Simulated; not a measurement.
# Ca: 7 runs along one coordinate

System: Ca (Im-3m, 1 atom in the cell).
Method: Kohn-Sham DFT of a periodic cell, PBEsol with D3(BJ), all-electron LAPW, point nuclei, spin-polarised.

The 7 runs differ only in the geometry, by an even scaling of the cell at fixed fractional positions. The total moment is held fixed by the input. The structure derives from an entry of the Crystallography Open Database.

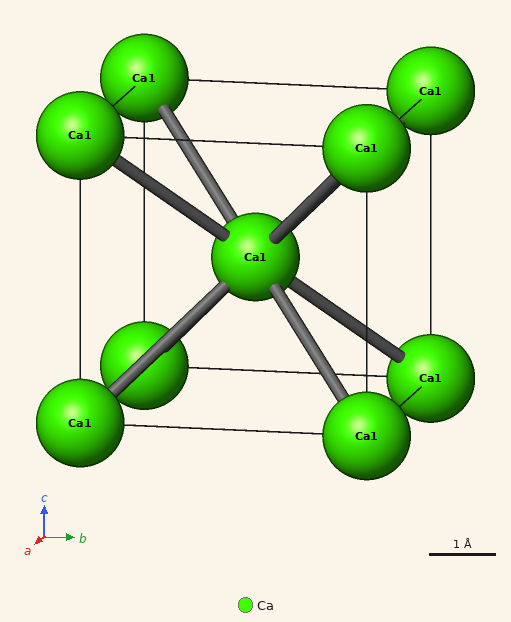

Figure 1. The structure of run 4 (ball-and-stick view of the cell 2 times as large as that of the calculation, set on its symmetry axes, seen slightly off an axis; atoms are numbered from 1 in the order of the input).

## Input of run 4
```yaml
crystal:
  lattice:
    - [-2.24, 2.24, 2.24]
    - [2.24, -2.24, 2.24]
    - [2.24, 2.24, -2.24]
  atoms:
    - { symbol: Ca, position: [0.0, 0.0, 0.0] }
kpoints:
  mp_grid: { grid: [8, 8, 8] }
scf:
  occupations: { method: fermi_dirac, width: 0.1 }
hamiltonian:
  xc: pbesol
  dispersion: d3bj
  pseudopotentials:
    kind: all_electron
    lapw: { basis_error: 0.001 }
    nuclear_model: point
magnetization:
  spin_polarized: true
  initial_magnetization: 0.0
  spin_locking: { lock_magnetization: hard }
output:
  forces: true
  stress: true
  eigenvalues: true
```

Command:
```bash
dft run input.yaml --threads 1 --pin off --max-ram 2560MiB --backend cpu --events-out ev --progress --plain --runs-dir out
```

Lattice vectors (Å) and fractional positions of run 4:
```
  -2.240000    2.240000    2.240000
   2.240000   -2.240000    2.240000
   2.240000    2.240000   -2.240000
Ca  0.000000  0.000000  0.000000
```

Run 3 differs from it as follows:
```diff
-    - [-2.24, 2.24, 2.24]
-    - [2.24, -2.24, 2.24]
-    - [2.24, 2.24, -2.24]
+    - [-2.22496599, 2.22496599, 2.22496599]
+    - [2.22496599, -2.22496599, 2.22496599]
+    - [2.22496599, 2.22496599, -2.22496599]
```

## Results, with one run withheld

| run | volume per atom (Å³) | free energy per atom, from the lowest run given (meV) | pressure (GPa) |
| --- | --- | --- | --- |
| 1 | 42.260 | 0.00 | −1.63 |
| 2 | 43.159 | 9.95 | −1.90 |
| 3 | 44.059 | ? | ? |
| 4 | 44.958 | 34.07 | −2.37 |
| 5 | 45.857 | 47.99 | −2.58 |
| 6 | 46.756 | 62.99 | −2.76 |
| 7 | 47.655 | 78.93 | −2.93 |

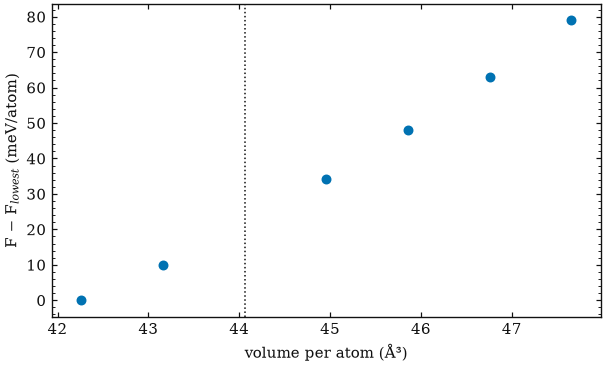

Figure 2. Free energy per atom of the runs given; the dotted line marks run 3.

Fit the runs given and predict run 3.

A cubic polynomial in V^(−2/3) (the Birch–Murnaghan form), fitted to the 6 runs given, misses them by at most 0.01 meV per atom. With x = V^(−2/3) − 0.07900 Å⁻², it reads F = 35.24 − 12785 x + 7.3586e+05 x² − 2.4671e+06 x³ (meV per atom). At run 3 it gives 21.36 meV per atom, and the run itself gives 21.35. The slope of the fit gives a pressure −dF/dV of −2.15 GPa there, and the run prints −2.15 GPa. The fit has no minimum inside this range.

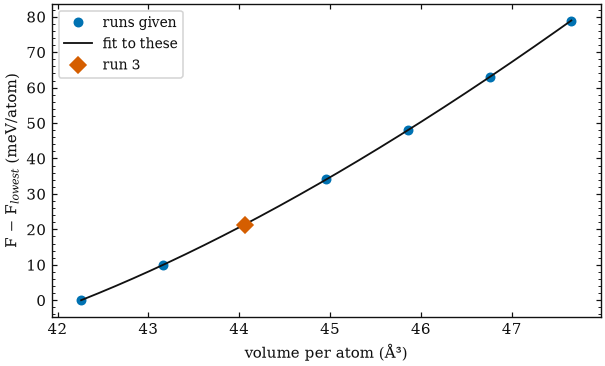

Figure 3. The fit and the withheld run.

## Output, shortened to warnings, some set-up lines, iterations and results (run 3)
```
Basis set: ecut = 85.04351299687656 eV, 79 PW (Γ), exchange–correlation at level 2
Symmetry: 48 space group operations
k-points: 29 of 512
Initial density: superposition of atomic densities (chi_scale 0.1, normalization cell)
[...]
SCF iter   1: F=—  HF=-18491.598740 eV  |F-HF|=—  |Δ(HF+E_count)|=         —  Δρ=1.43e-3 (↑1.43e-3 ↓1.43e-3)  dr2=5.19e-3  dr2_m=0.00e0  M=0.000 μB ∫|m|=0.000 μB  β_m=0.30  …
SCF iter   2: F=—  HF=-18491.599215 eV  |F-HF|=—  |Δ(HF+E_count)|=   4.75e-4  Δρ=1.25e-3 (↑1.25e-3 ↓1.25e-3)  dr2=4.12e-3  dr2_m=0.00e0  M=0.000 μB ∫|m|=0.000 μB  β_m=0.55  …
SCF iter   3: F=—  HF=-18491.602629 eV  |F-HF|=—  |Δ(HF+E_count)|=   3.41e-3  Δρ=6.69e-4 (↑6.69e-4 ↓6.69e-4)  dr2=1.38e-3  dr2_m=0.00e0  M=0.000 μB ∫|m|=0.000 μB  β_m=0.74  …
SCF iter   4: F=—  HF=-18491.603119 eV  |F-HF|=—  |Δ(HF+E_count)|=   4.90e-4  Δρ=1.96e-4 (↑1.96e-4 ↓1.96e-4)  dr2=1.45e-4  dr2_m=0.00e0  M=0.000 μB ∫|m|=0.000 μB  β_m=0.87  …
SCF iter   5: F=—  HF=-18491.603138 eV  |F-HF|=—  |Δ(HF+E_count)|=   1.95e-5  Δρ=4.09e-5 (↑4.09e-5 ↓4.09e-5)  dr2=4.95e-6  dr2_m=0.00e0  M=0.000 μB ∫|m|=0.000 μB  β_m=0.92  …
SCF iter   6: F=—  HF=-18491.603138 eV  |F-HF|=—  |Δ(HF+E_count)|=   7.09e-9  Δρ=1.39e-5 (↑1.39e-5 ↓1.39e-5)  dr2=4.56e-7  dr2_m=0.00e0  M=0.000 μB ∫|m|=0.000 μB  β_m=0.96  …
SCF iter   7: F=-18491.603138 eV  HF=-18491.603138 eV  |F-HF|=4.55e-10  |Δ(HF+E_count)|=   1.14e-9  Δρ=1.46e-6 (↑1.46e-6 ↓1.46e-6)  dr2=3.73e-9  dr2_m=0.00e0  M=0.000 μB …
SCF 1 converged in 7 iterations: F = -18491.603138 eV  dr2 = 3.73e-9
SCF converged after 7 iterations
Stability checked in part: among states of this total moment a probe did not find this state unstable; a lower state of another moment was not looked for (fixed_total_moment; see scf.lower_state_search)
Magnetization: 0.0000 μB (5.0000 up, 5.0000 down)
Absolute magnetization: 0.0000 μB (∫|ρ↑−ρ↓|)
Spin contamination: 0.0000 ħ² per cell (⟨S²⟩ above its minimum at these occupations)
Per-site moments (μB) at R_I (Å): [(0.0, 1.9268770411836822)]
Free energy (F): -18491.603138 eV
Harris-Foulkes:  -18491.603138 eV  (|F-HF|=4.55e-10)
Internal energy: -18491.555060 eV  (E = F + TS)
E sigma→0 (E₀):  -18491.579099 eV
Entropy (-TS):   -0.048078 eV (-48.078 meV/atom)
Fermi energy:    4.872814 (↑ 4.872814, ↓ 4.872814) eV
--- Per-component energies (eV) ---
  E_band       = -175.835043
  E_kinetic    = 18631.771885
  E_xc         = -959.081049
  E_electrostatic = -36164.017758  (all electrons and nuclei)
  E_disp       = -0.228138  (pairwise vdW)
  E_smearing   = -0.048078  (= −TS)
  E_closure    = 0.000000  (closes the sum)
  E_atoms      = -18489.274240  (free atoms, spherical and without spin; not in F)
  Σ components = -18491.603138   (vs F -18491.603138, Δ=0.00e0)
  Basis errors (estimates in eV, not in F): energy 3.3e-4 per atom: plane waves 3.2e-4 (1.7e-4 summed), levels above the bands 8.8e-17, relativity 1.8e-9, radial functions 6.1e-6, core shells 1.3e-10; eigenvalues (radial functions only) 1.6e-6; not estimated: angular momenta, meshes, grids; target …
--- Forces (eV/Å), atoms counted from 1 ---
  atom   1  Ca    -0.00000000    -0.00000000     0.00000000
  max |Σ_I F_I| component: 8.42e-32 eV/Å
--- Stress (GPa, compression-positive) ---
       -2.150186       0.000000      -0.000000
        0.000000      -2.150186      -0.000000
       -0.000000      -0.000000      -2.150186
  P = ⅓ Tr σ = -2.1502 GPa (-21.502 kbar)
```

Run times: 7 timed runs behind this (PBEsol+D3(BJ) single point) needed 2.1 to 2.9 s of wall time each (median 2.3 s), on one thread of Intel Xeon 6975P-C (Granite Rapids). The hosts were shared, so the times are rough. The program was a development build.
